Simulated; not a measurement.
**SiNH4 (doublet): B3LYP, BHLYP, CAM-B3LYP over a scan of the distance N1–H4 along a hydrogen transfer, cc-pVDZ**

How well do these functionals follow the top wave-function level for SiNH4 (doublet) over a scan of the distance N1–H4 along a hydrogen transfer?

Program: an electronic-structure code, Gaussian basis. Level of theory: cc-pVDZ, all electrons in the functionals. These are calculated values, not measurements.

Plan: B3LYP, BHLYP, CAM-B3LYP, at 0.942 Å; 1.012 Å; 1.058 Å; 1.104 Å; 1.149 Å; 1.195 Å; 1.241 Å; 1.286 Å; 1.332 Å.

11 further runs of the same task are left out: 10 that didn't finish, 1 set aside as unsound or not needed.

## 1. The system

The geometry derives from fragments relaxed apart (PBE0/def2-TZVP) and kept rigid, so it is no stationary point. A hydrogen atom is moved between rigid fragments.

6 atoms, charge 0, spin multiplicity 2.

Atoms are counted from 1 here; the program's logs count them from 0.

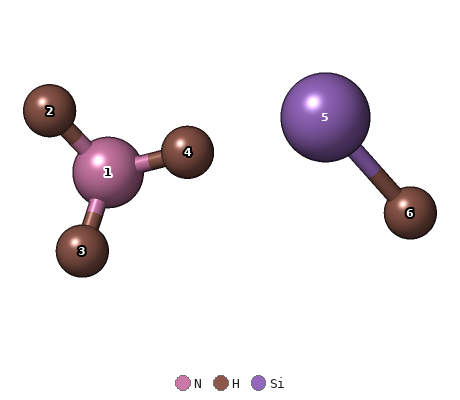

The structure; nitrogen pink, hydrogen brown, silicon purple; atoms are numbered from 1 in the order of the file.

No dispersion term is added. B3LYP takes the VWN-RPA correlation.

The geometry shown and the zero of energy belong to the point 1.012 Å. The yardstick, UCCSDT(Q), and other wave-function levels (R restricted, U unrestricted, valence and pair active spaces) come from earlier runs.

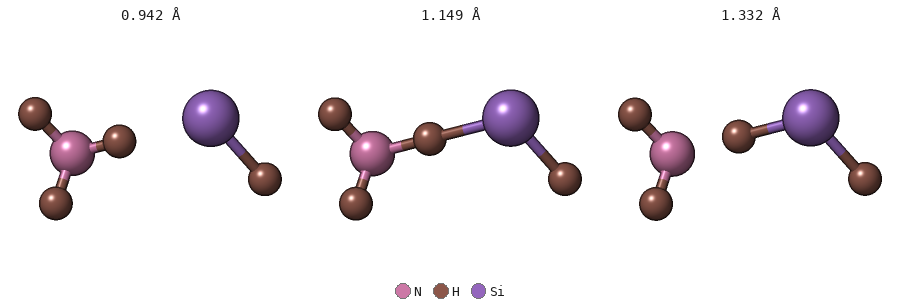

Three points of the scan; sticks are drawn by distance.

## 2. B3LYP, 0.942 Å

in.yaml reads:

```yaml
crystal:
  periodic: [false, false, false]
  atoms:
    - {symbol: N, position_ang: [-1.764740, 0.019973, -0.019236]}
    - {symbol: H, position_ang: [-2.062020, 0.987807, -0.019236]}
    - {symbol: H, position_ang: [-2.062019, -0.382326, 0.861023]}
    - {symbol: H, position_ang: [-0.822740, 0.019973, -0.019236]}
    - {symbol: Si, position_ang: [1.007260, 0.019973, -0.019236]}
    - {symbol: H, position_ang: [1.403694, -1.459540, -0.019236]}
basis:
  gaussian: {orbitals: cc-pVDZ}
magnetization: {spin_polarized: true, initial_magnetization: 1}
hamiltonian: {xc: {name: B3LYP}}
```

Command:

```
$ dft run in.yaml --threads 1 --pin off --events-out ev --progress --plain --max-ram 2393MiB
```

The program printed, shortened:

```text
Functional definition: B3LYP
  name "B3LYP"
  cite "Stephens, Devlin, Chabalowski & Frisch, J. Phys. Chem. 98, 11623 (1994) doi:10.1021/j100096a001"
  cite "Becke, Phys. Rev. A 38, 3098 (1988) doi:10.1103/PhysRevA.38.3098"
  cite "Lee, Yang & Parr, Phys. Rev. B 37, 785 (1988) doi:10.1103/PhysRevB.37.785"
  cite "Vosko, Wilk & Nusair, Can. J. Phys. 58, 1200 (1980) doi:10.1139/p80-159"
[...]
492 factors; integrals over basis functions are off by at most 1.3e-3 eV
[...]
mean field -9429.80867964 eV, -346.5390772227 hartree, gradient 1.3e-5 eV, S^2 0.754303; 4 other end points of the search recorded, 0 dependent functions left out
reference -9429.80888995 eV, -346.5390849515 hartree; 13, 12 occupied and 39, 40 virtual orbitals, 492 factors
Total energy: -9429.80888995 eV, -346.5390849515 hartree
```

Run time: 3.3 s. Hardware: 1 thread of Arm Neoverse V1, shared host.

From the report: ⟨S²⟩ of the determinant 0.754 (pure doublet: 0.75).

## 3. B3LYP, 1.012 Å

in.yaml reads:

```yaml
crystal:
  periodic: [false, false, false]
  atoms:
    - {symbol: N, position_ang: [-1.766280, 0.019973, -0.019236]}
    - {symbol: H, position_ang: [-2.063560, 0.987807, -0.019236]}
    - {symbol: H, position_ang: [-2.063559, -0.382326, 0.861023]}
    - {symbol: H, position_ang: [-0.753819, 0.019973, -0.019236]}
    - {symbol: Si, position_ang: [1.005720, 0.019973, -0.019236]}
    - {symbol: H, position_ang: [1.402155, -1.459540, -0.019236]}
basis:
  gaussian: {orbitals: cc-pVDZ}
magnetization: {spin_polarized: true, initial_magnetization: 1}
hamiltonian: {xc: {name: B3LYP}}
```

Same command.

The program printed, shortened:

```text
Functional definition: B3LYP
  name "B3LYP"
  cite "Stephens, Devlin, Chabalowski & Frisch, J. Phys. Chem. 98, 11623 (1994) doi:10.1021/j100096a001"
  cite "Becke, Phys. Rev. A 38, 3098 (1988) doi:10.1103/PhysRevA.38.3098"
  cite "Lee, Yang & Parr, Phys. Rev. B 37, 785 (1988) doi:10.1103/PhysRevB.37.785"
  cite "Vosko, Wilk & Nusair, Can. J. Phys. 58, 1200 (1980) doi:10.1139/p80-159"
[...]
492 factors; integrals over basis functions are off by at most 1.3e-3 eV
[...]
mean field -9429.92475580 eV, -346.5433429430 hartree, gradient 2.0e-5 eV, S^2 0.754301; 4 other end points of the search recorded, 0 dependent functions left out
reference -9429.92496558 eV, -346.5433506523 hartree; 13, 12 occupied and 39, 40 virtual orbitals, 492 factors
Total energy: -9429.92496558 eV, -346.5433506523 hartree
```

Run time: 3.1 s. Hardware: 1 thread of Arm Neoverse V1, shared host.

From the report: ⟨S²⟩ of the determinant 0.754 (pure doublet: 0.75).

## 4. B3LYP, 1.058 Å

in.yaml reads:

```yaml
crystal:
  periodic: [false, false, false]
  atoms:
    - {symbol: N, position_ang: [-1.767275, 0.019973, -0.019236]}
    - {symbol: H, position_ang: [-2.064555, 0.987807, -0.019236]}
    - {symbol: H, position_ang: [-2.064554, -0.382326, 0.861023]}
    - {symbol: H, position_ang: [-0.709275, 0.019973, -0.019236]}
    - {symbol: Si, position_ang: [1.004725, 0.019973, -0.019236]}
    - {symbol: H, position_ang: [1.401159, -1.459540, -0.019236]}
basis:
  gaussian: {orbitals: cc-pVDZ}
magnetization: {spin_polarized: true, initial_magnetization: 1}
hamiltonian: {xc: {name: B3LYP}}
```

Launched as before.

The program printed, shortened:

```text
Functional definition: B3LYP
  name "B3LYP"
  cite "Stephens, Devlin, Chabalowski & Frisch, J. Phys. Chem. 98, 11623 (1994) doi:10.1021/j100096a001"
  cite "Becke, Phys. Rev. A 38, 3098 (1988) doi:10.1103/PhysRevA.38.3098"
  cite "Lee, Yang & Parr, Phys. Rev. B 37, 785 (1988) doi:10.1103/PhysRevB.37.785"
  cite "Vosko, Wilk & Nusair, Can. J. Phys. 58, 1200 (1980) doi:10.1139/p80-159"
[...]
492 factors; integrals over basis functions are off by at most 1.3e-3 eV
[...]
mean field -9429.87082500 eV, -346.5413610227 hartree, gradient 1.2e-5 eV, S^2 0.754335; 4 other end points of the search recorded, 0 dependent functions left out
reference -9429.87103443 eV, -346.5413687193 hartree; 13, 12 occupied and 39, 40 virtual orbitals, 492 factors
Total energy: -9429.87103443 eV, -346.5413687193 hartree
```

It took 3.2 s on 1 thread of Arm Neoverse V1, shared host.

From the report: ⟨S²⟩ of the determinant 0.754 (pure doublet: 0.75).

From 1.012 Å: +5.2 kJ/mol.

## 5. B3LYP, 1.104 Å

in.yaml reads:

```yaml
crystal:
  periodic: [false, false, false]
  atoms:
    - {symbol: N, position_ang: [-1.768280, 0.019973, -0.019236]}
    - {symbol: H, position_ang: [-2.065560, 0.987807, -0.019236]}
    - {symbol: H, position_ang: [-2.065559, -0.382326, 0.861023]}
    - {symbol: H, position_ang: [-0.664280, 0.019973, -0.019236]}
    - {symbol: Si, position_ang: [1.003720, 0.019973, -0.019236]}
    - {symbol: H, position_ang: [1.400154, -1.459540, -0.019236]}
basis:
  gaussian: {orbitals: cc-pVDZ}
magnetization: {spin_polarized: true, initial_magnetization: 1}
hamiltonian: {xc: {name: B3LYP}}
```

Launched as before.

The program printed, shortened:

```text
Functional definition: B3LYP
  name "B3LYP"
  cite "Stephens, Devlin, Chabalowski & Frisch, J. Phys. Chem. 98, 11623 (1994) doi:10.1021/j100096a001"
  cite "Becke, Phys. Rev. A 38, 3098 (1988) doi:10.1103/PhysRevA.38.3098"
  cite "Lee, Yang & Parr, Phys. Rev. B 37, 785 (1988) doi:10.1103/PhysRevB.37.785"
  cite "Vosko, Wilk & Nusair, Can. J. Phys. 58, 1200 (1980) doi:10.1139/p80-159"
[...]
492 factors; integrals over basis functions are off by at most 1.3e-3 eV
[...]
mean field -9429.74367675 eV, -346.5366884106 hartree, gradient 9.1e-6 eV, S^2 0.754477; 4 other end points of the search recorded, 0 dependent functions left out
reference -9429.74388587 eV, -346.5366960957 hartree; 13, 12 occupied and 39, 40 virtual orbitals, 492 factors
Total energy: -9429.74388587 eV, -346.5366960957 hartree
```

Run time: 3.3 s. Hardware: 1 thread of Arm Neoverse V1, shared host.

From the report: ⟨S²⟩ of the determinant 0.754 (pure doublet: 0.75).

From 1.012 Å: +17.5 kJ/mol.

## 6. B3LYP, 1.149 Å

in.yaml reads:

```yaml
crystal:
  periodic: [false, false, false]
  atoms:
    - {symbol: N, position_ang: [-1.769264, 0.019973, -0.019236]}
    - {symbol: H, position_ang: [-2.066543, 0.987807, -0.019236]}
    - {symbol: H, position_ang: [-2.066543, -0.382326, 0.861023]}
    - {symbol: H, position_ang: [-0.620264, 0.019973, -0.019236]}
    - {symbol: Si, position_ang: [1.002736, 0.019973, -0.019236]}
    - {symbol: H, position_ang: [1.399171, -1.459540, -0.019236]}
basis:
  gaussian: {orbitals: cc-pVDZ}
magnetization: {spin_polarized: true, initial_magnetization: 1}
hamiltonian: {xc: {name: B3LYP}}
```

Launched as before.

The program printed, shortened:

```text
Functional definition: B3LYP
  name "B3LYP"
  cite "Stephens, Devlin, Chabalowski & Frisch, J. Phys. Chem. 98, 11623 (1994) doi:10.1021/j100096a001"
  cite "Becke, Phys. Rev. A 38, 3098 (1988) doi:10.1103/PhysRevA.38.3098"
  cite "Lee, Yang & Parr, Phys. Rev. B 37, 785 (1988) doi:10.1103/PhysRevB.37.785"
  cite "Vosko, Wilk & Nusair, Can. J. Phys. 58, 1200 (1980) doi:10.1139/p80-159"
[...]
493 factors; integrals over basis functions are off by at most 1.3e-3 eV
[...]
mean field -9429.56626131 eV, -346.5301685137 hartree, gradient 4.8e-6 eV, S^2 0.754894; 5 other end points of the search recorded, 0 dependent functions left out
reference -9429.56647021 eV, -346.5301761906 hartree; 13, 12 occupied and 39, 40 virtual orbitals, 493 factors
Total energy: -9429.56647021 eV, -346.5301761906 hartree
```

Run time: 4 s. Hardware: 1 thread of Arm Neoverse V1, shared host.

From the report: ⟨S²⟩ of the determinant 0.755 (pure doublet: 0.75).

From 1.012 Å: +34.6 kJ/mol.

## 7. B3LYP, 1.195 Å

in.yaml reads:

```yaml
crystal:
  periodic: [false, false, false]
  atoms:
    - {symbol: N, position_ang: [-1.770269, 0.019973, -0.019236]}
    - {symbol: H, position_ang: [-2.067549, 0.987807, -0.019236]}
    - {symbol: H, position_ang: [-2.067548, -0.382326, 0.861023]}
    - {symbol: H, position_ang: [-0.575269, 0.019973, -0.019236]}
    - {symbol: Si, position_ang: [1.001731, 0.019973, -0.019236]}
    - {symbol: H, position_ang: [1.398166, -1.459540, -0.019236]}
basis:
  gaussian: {orbitals: cc-pVDZ}
magnetization: {spin_polarized: true, initial_magnetization: 1}
hamiltonian: {xc: {name: B3LYP}}
```

The command is unchanged.

The program printed, shortened:

```text
Functional definition: B3LYP
  name "B3LYP"
  cite "Stephens, Devlin, Chabalowski & Frisch, J. Phys. Chem. 98, 11623 (1994) doi:10.1021/j100096a001"
  cite "Becke, Phys. Rev. A 38, 3098 (1988) doi:10.1103/PhysRevA.38.3098"
  cite "Lee, Yang & Parr, Phys. Rev. B 37, 785 (1988) doi:10.1103/PhysRevB.37.785"
  cite "Vosko, Wilk & Nusair, Can. J. Phys. 58, 1200 (1980) doi:10.1139/p80-159"
[...]
493 factors; integrals over basis functions are off by at most 1.3e-3 eV
[...]
mean field -9429.34400383 eV, -346.5220007020 hartree, gradient 9.8e-6 eV, S^2 0.756013; 5 other end points of the search recorded, 0 dependent functions left out
reference -9429.34421270 eV, -346.5220083776 hartree; 13, 12 occupied and 39, 40 virtual orbitals, 493 factors
Total energy: -9429.34421270 eV, -346.5220083776 hartree
```

Wall time 4.2 s (1 thread of Arm Neoverse V1, shared host).

From the report: ⟨S²⟩ of the determinant 0.756 (pure doublet: 0.75).

From 1.012 Å: +56.0 kJ/mol.

## 8. B3LYP, 1.241 Å

in.yaml reads:

```yaml
crystal:
  periodic: [false, false, false]
  atoms:
    - {symbol: N, position_ang: [-1.771274, 0.019973, -0.019236]}
    - {symbol: H, position_ang: [-2.068554, 0.987807, -0.019236]}
    - {symbol: H, position_ang: [-2.068553, -0.382326, 0.861023]}
    - {symbol: H, position_ang: [-0.530274, 0.019973, -0.019236]}
    - {symbol: Si, position_ang: [1.000726, 0.019973, -0.019236]}
    - {symbol: H, position_ang: [1.397160, -1.459540, -0.019236]}
basis:
  gaussian: {orbitals: cc-pVDZ}
magnetization: {spin_polarized: true, initial_magnetization: 1}
hamiltonian: {xc: {name: B3LYP}}
```

The command is unchanged.

The program printed, shortened:

```text
Functional definition: B3LYP
  name "B3LYP"
  cite "Stephens, Devlin, Chabalowski & Frisch, J. Phys. Chem. 98, 11623 (1994) doi:10.1021/j100096a001"
  cite "Becke, Phys. Rev. A 38, 3098 (1988) doi:10.1103/PhysRevA.38.3098"
  cite "Lee, Yang & Parr, Phys. Rev. B 37, 785 (1988) doi:10.1103/PhysRevB.37.785"
  cite "Vosko, Wilk & Nusair, Can. J. Phys. 58, 1200 (1980) doi:10.1139/p80-159"
[...]
493 factors; integrals over basis functions are off by at most 1.3e-3 eV
[...]
mean field -9429.09053607 eV, -346.5126859333 hartree, gradient 4.3e-6 eV, S^2 0.757986; 5 other end points of the search recorded, 0 dependent functions left out
reference -9429.09074538 eV, -346.5126936255 hartree; 13, 12 occupied and 39, 40 virtual orbitals, 493 factors
Total energy: -9429.09074538 eV, -346.5126936255 hartree
```

Wall time 4.9 s (1 thread of Arm Neoverse V1, shared host).

From the report: ⟨S²⟩ of the determinant 0.758 (pure doublet: 0.75).

From 1.012 Å: +80.5 kJ/mol.

## 9. B3LYP, 1.286 Å

in.yaml reads:

```yaml
crystal:
  periodic: [false, false, false]
  atoms:
    - {symbol: N, position_ang: [-1.772257, 0.019973, -0.019236]}
    - {symbol: H, position_ang: [-2.069537, 0.987807, -0.019236]}
    - {symbol: H, position_ang: [-2.069536, -0.382326, 0.861023]}
    - {symbol: H, position_ang: [-0.486257, 0.019973, -0.019236]}
    - {symbol: Si, position_ang: [0.999743, 0.019973, -0.019236]}
    - {symbol: H, position_ang: [1.396177, -1.459540, -0.019236]}
basis:
  gaussian: {orbitals: cc-pVDZ}
magnetization: {spin_polarized: true, initial_magnetization: 1}
hamiltonian: {xc: {name: B3LYP}}
```

Launched as before.

The program printed, shortened:

```text
Functional definition: B3LYP
  name "B3LYP"
  cite "Stephens, Devlin, Chabalowski & Frisch, J. Phys. Chem. 98, 11623 (1994) doi:10.1021/j100096a001"
  cite "Becke, Phys. Rev. A 38, 3098 (1988) doi:10.1103/PhysRevA.38.3098"
  cite "Lee, Yang & Parr, Phys. Rev. B 37, 785 (1988) doi:10.1103/PhysRevB.37.785"
  cite "Vosko, Wilk & Nusair, Can. J. Phys. 58, 1200 (1980) doi:10.1139/p80-159"
[...]
494 factors; integrals over basis functions are off by at most 1.3e-3 eV
[...]
mean field -9428.82296311 eV, -346.5028528086 hartree, gradient 5.8e-6 eV, S^2 0.757266; 5 other end points of the search recorded, 0 dependent functions left out
reference -9428.82317469 eV, -346.5028605838 hartree; 13, 12 occupied and 39, 40 virtual orbitals, 494 factors
Total energy: -9428.82317469 eV, -346.5028605838 hartree
```

Wall time 8 s (1 thread of Arm Neoverse V1, shared host).

From the report: ⟨S²⟩ of the determinant 0.757 (pure doublet: 0.75).

From 1.012 Å: +106.3 kJ/mol.

## 10. B3LYP, 1.332 Å

in.yaml reads:

```yaml
crystal:
  periodic: [false, false, false]
  atoms:
    - {symbol: N, position_ang: [-1.773263, 0.019973, -0.019236]}
    - {symbol: H, position_ang: [-2.070542, 0.987807, -0.019236]}
    - {symbol: H, position_ang: [-2.070542, -0.382326, 0.861023]}
    - {symbol: H, position_ang: [-0.441263, 0.019973, -0.019236]}
    - {symbol: Si, position_ang: [0.998737, 0.019973, -0.019236]}
    - {symbol: H, position_ang: [1.395172, -1.459540, -0.019236]}
basis:
  gaussian: {orbitals: cc-pVDZ}
magnetization: {spin_polarized: true, initial_magnetization: 1}
hamiltonian: {xc: {name: B3LYP}}
```

Same command.

The program printed, shortened:

```text
Functional definition: B3LYP
  name "B3LYP"
  cite "Stephens, Devlin, Chabalowski & Frisch, J. Phys. Chem. 98, 11623 (1994) doi:10.1021/j100096a001"
  cite "Becke, Phys. Rev. A 38, 3098 (1988) doi:10.1103/PhysRevA.38.3098"
  cite "Lee, Yang & Parr, Phys. Rev. B 37, 785 (1988) doi:10.1103/PhysRevB.37.785"
  cite "Vosko, Wilk & Nusair, Can. J. Phys. 58, 1200 (1980) doi:10.1139/p80-159"
[...]
495 factors; integrals over basis functions are off by at most 1.3e-3 eV
[...]
mean field -9428.58170818 eV, -346.4939868534 hartree, gradient 1.0e-5 eV, S^2 0.845662; 5 other end points of the search recorded, 0 dependent functions left out
reference -9428.58192164 eV, -346.4939946980 hartree; 13, 12 occupied and 39, 40 virtual orbitals, 495 factors
Total energy: -9428.58192164 eV, -346.4939946980 hartree
```

Wall time 7 s (1 thread of Arm Neoverse V1, shared host).

From the report: ⟨S²⟩ of the determinant 0.846 (pure doublet: 0.75).

From 1.012 Å: +129.6 kJ/mol.

(Part 1 of 3 ends here.)
